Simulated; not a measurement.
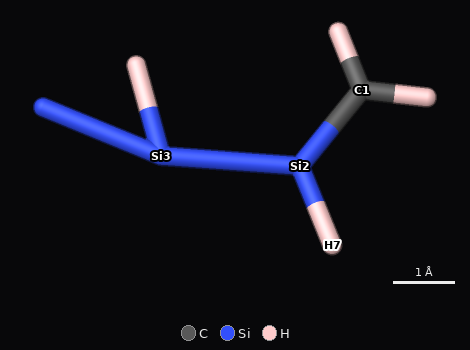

The structure as given in the input (stick view, seen at a tilt; atoms are numbered from 1 in the order of the input).

# Single-point calculation, with input and output: CH$_{4}$Si$_{3}$

- system: CH$_{4}$Si$_{3}$
- method: RHF-CCSD(T), frozen core/def2-TZVPP

The geometry comes from this level: PBE0-D4/def2-TZVP.

Log:
```
Functional definition: HF
  name "HF"
  cite "Fock, Z. Phys. 61, 126 (1930) doi:10.1007/BF01340294"
  parent pbe
  exchange = exact_x
  correlation = 0
1239 factors; integrals over basis functions are off by at most 1.4e-3 eV
mean field evaluation 1: about -24672.9364 eV, gradient 3.4e1 eV
mean field evaluation 2: about -24673.2696 eV, gradient 3.4e1 eV
mean field evaluation 4: about -24677.0446 eV, gradient 4.0e0 eV
mean field evaluation 8: about -24677.1705 eV, gradient 4.9e-1 eV
mean field evaluation 16: about -24677.1726 eV, gradient 3.8e-6 eV
mean field evaluation 32: about -24673.6428 eV, gradient 1.1e1 eV
mean field evaluation 64: about -24665.0295 eV, gradient 9.1e0 eV
mean field evaluation 96: about -24670.7500 eV, gradient 3.4e-2 eV
mean field evaluation 128: about -24671.6304 eV, gradient 5.8e-3 eV
mean field evaluation 160: about -24668.4684 eV, gradient 8.8e-2 eV
mean field evaluation 192: about -24661.9634 eV, gradient 9.0e0 eV
mean field -24677.17257376 eV, -906.8693652972 hartree, gradient 3.8e-6 eV, S^2 0.000000; 1 other end points of the search recorded, 0 dependent functions left out; unrestricted orbitals would lower it
16 core orbitals not correlated: weight in the atoms' cores, before any rotation towards them, 1.000 or more for the frozen orbitals, at most 0.000 for the correlated occupied ones
reference -24677.17257376 eV, -906.8693652972 hartree; 10, 10 occupied and 187, 187 virtual orbitals, 1239 factors
second order -13.94184793 eV of doubles, -0.00000000 eV of singles
cycle   1  -14.52740446 eV  change   -5.9e-1 eV  update   1.2e-1
cycle   2  -15.02195170 eV  change   -4.9e-1 eV  update   4.2e-2
cycle   3  -15.14910504 eV  change   -1.3e-1 eV  update   2.3e-2
cycle   4  -15.14738659 eV  change    1.7e-3 eV  update   6.9e-3
cycle   5  -15.14588003 eV  change    1.5e-3 eV  update   3.5e-3
cycle   6  -15.14610407 eV  change   -2.2e-4 eV  update   1.4e-3
cycle   7  -15.14585107 eV  change    2.5e-4 eV  update   7.3e-4
cycle   8  -15.14603335 eV  change   -1.8e-4 eV  update   3.0e-4
cycle   9  -15.14610923 eV  change   -7.6e-5 eV  update   1.5e-4
cycle  10  -15.14602980 eV  change    7.9e-5 eV  update   5.4e-5
cycle  11  -15.14601974 eV  change    1.0e-5 eV  update   2.9e-5
cycle  12  -15.14603647 eV  change   -1.7e-5 eV  update   1.2e-5
cycle  13  -15.14604303 eV  change   -6.6e-6 eV  update   5.6e-6
```

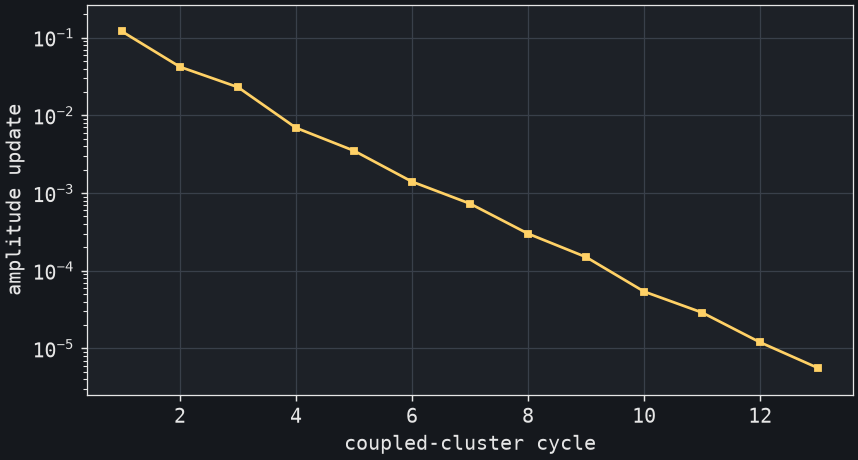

Convergence of the coupled-cluster equations: amplitude update against the coupled-cluster cycle. The residual falls at every step.

```
perturbative correction -0.94570502 eV, -0.0347540185 hartree
Total energy: -24693.26432181 eV, -907.4607261308 hartree
```

The run was set up as follows.

The input:
```yaml
crystal:
  periodic: [false, false, false]
  atoms:
    - {symbol: C, position_ang: [-0.276900, 1.403228, -0.086642]}
    - {symbol: Si, position_ang: [0.919864, 0.213611, 0.168176]}
    - {symbol: Si, position_ang: [0.456572, -1.977571, 0.672108]}
    - {symbol: Si, position_ang: [-0.631847, -3.740082, 1.094974]}
    - {symbol: H, position_ang: [-1.336134, 1.185546, -0.026746]}
    - {symbol: H, position_ang: [-0.012511, 2.428284, -0.322245]}
    - {symbol: H, position_ang: [2.365885, 0.521770, 0.080586]}
    - {symbol: H, position_ang: [-1.170511, -2.137860, 0.734651]}
basis:
  gaussian: {orbitals: def2-TZVPP}
correlation: {method: ccsd_t}
```

Launch command:
```bash
dft run in.yaml --threads 2 --pin off --events-out ev --progress --plain --max-ram 4352MiB
```

Results in brief:

```csv
quantity,value
outcome,converged
total energy,−24693.2643 eV
mean-field energy,−24677.1726 eV
CCSD correlation,−15.1460 eV
(T) correction,−0.9457 eV
T1 diagnostic,0.019
SCF solution under orbital rotations,stable within restricted orbitals
hardware,"2 threads of Intel Xeon @ 2.50GHz, 11 GiB of memory available, shared host"
wall time,81 s (CPU time 2.6 min)
peak memory,2.6 GiB
```
